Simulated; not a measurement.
**Run report: C6H12Ge (charge +1), single-point calculation**

C6H12Ge (Ge(eta1-allyl)2H2), charge +1, multiplicity 2, computed with UHF/def2-TZVP.

The geometry comes from this level: PBE-D4/def2-SVP.

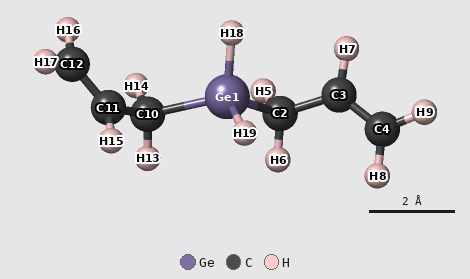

**Figure 1.** The structure as given in the input (ball-and-stick view, seen at a tilt; atoms are numbered from 1 in the order of the input). Sticks mark near contacts. Bond lengths as drawn: C–C 1.35 to 1.49 Å, C–Ge 1.99 Å, C–H 1.10 to 1.11 Å and Ge–H 1.55 Å.

**Key numbers**

```json
{"quantity": "outcome", "value": "converged"}
{"quantity": "total energy", "value": "−62839.5413 eV"}
{"quantity": "⟨S²⟩", "value": "0.840"}
{"quantity": "SCF solution under orbital rotations", "value": "stable"}
{"quantity": "HOMO (either spin)", "value": "−12.32 eV"}
{"quantity": "LUMO (either spin)", "value": "−6.43 eV"}
{"quantity": "hardware", "value": "4 threads of Arm Neoverse V2, 23 GiB of memory available, shared host"}
{"quantity": "wall time", "value": "27 s (CPU time 1.8 min)"}
{"quantity": "peak memory", "value": "2.1 GiB"}
```

**Remarks**

⟨S²⟩ is 0.84 against 0.75 for a pure state: the solution is spin-contaminated.

**Input file**
```yaml
crystal:
  periodic: [false, false, false]
  atoms:
    - {symbol: Ge, position_ang: [-0.317539, 0.003008, -0.227427]}
    - {symbol: C, position_ang: [-0.347823, -0.164522, 1.758899]}
    - {symbol: C, position_ang: [-1.747320, -0.137411, 2.282110]}
    - {symbol: C, position_ang: [-2.442344, -1.201365, 2.729835]}
    - {symbol: H, position_ang: [0.255079, 0.679554, 2.156412]}
    - {symbol: H, position_ang: [0.171000, -1.110056, 2.020400]}
    - {symbol: H, position_ang: [-2.251008, 0.847367, 2.257985]}
    - {symbol: H, position_ang: [-1.991947, -2.207655, 2.772845]}
    - {symbol: H, position_ang: [-3.484260, -1.103595, 3.071102]}
    - {symbol: C, position_ang: [1.554823, 0.154648, -0.895086]}
    - {symbol: C, position_ang: [1.598935, 0.138321, -2.388657]}
    - {symbol: C, position_ang: [1.810389, 1.206045, -3.182857]}
    - {symbol: H, position_ang: [2.115885, -0.699099, -0.458867]}
    - {symbol: H, position_ang: [1.980081, 1.092369, -0.481058]}
    - {symbol: H, position_ang: [1.402089, -0.840600, -2.865120]}
    - {symbol: H, position_ang: [2.005075, 2.207543, -2.762795]}
    - {symbol: H, position_ang: [1.795020, 1.117019, -4.279866]}
    - {symbol: H, position_ang: [-1.111231, 1.269012, -0.657833]}
    - {symbol: H, position_ang: [-0.994913, -1.250592, -0.850011]}
basis:
  gaussian: {orbitals: def2-TZVP, initial_orbitals: start.molden}
total_charge: 1
magnetization: {spin_polarized: true, initial_magnetization: 1}
hamiltonian: {xc: hf}
scf: {omitted_lower_state_checks: [starts]}
output: {orbitals: {seedname: orbitals}}
```

Run as:
```bash
dft run in.yaml --threads 4 --pin off --events-out ev --progress --plain --max-ram 8704MiB
```

**Output**
```
Functional definition: HF
  name "HF"
  cite "Fock, Z. Phys. 61, 126 (1930) doi:10.1007/BF01340294"
  parent pbe
  exchange = exact_x
  correlation = 0
these checks for a lower state are left out or cut short: starts
2391 factors; their error is unknown
mean field evaluation 1: about -62836.7877 eV, gradient 2.4e1 eV
mean field evaluation 2: about -62838.0811 eV, gradient 1.5e0 eV
mean field evaluation 4: about -62838.2498 eV, gradient 1.6e0 eV
mean field evaluation 8: about -62839.5413 eV, gradient 2.1e-3 eV
mean field -62839.54128857 eV, -2309.3105481842 hartree, gradient 1.9e-5 eV, S^2 0.839679; 0 other end points of the search recorded, 0 dependent functions left out
reference -62839.54128857 eV, -2309.3105481842 hartree; 40, 39 occupied and 266, 267 virtual orbitals, 2391 factors
Total energy: -62839.54128857 eV, -2309.3105481842 hartree
Checks for a lower state left out: starts
```

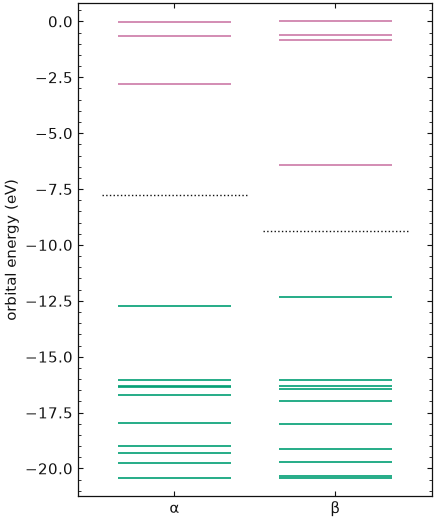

**Figure 2.** Orbital energies near the frontier for α and β spins; the dotted line parts filled from empty levels, and levels within 0.02 eV of each other stand side by side. α: highest filled −12.73 eV, lowest empty −2.82 eV, 9.91 eV apart; β: highest filled −12.32 eV, lowest empty −6.43 eV, 5.89 eV apart.
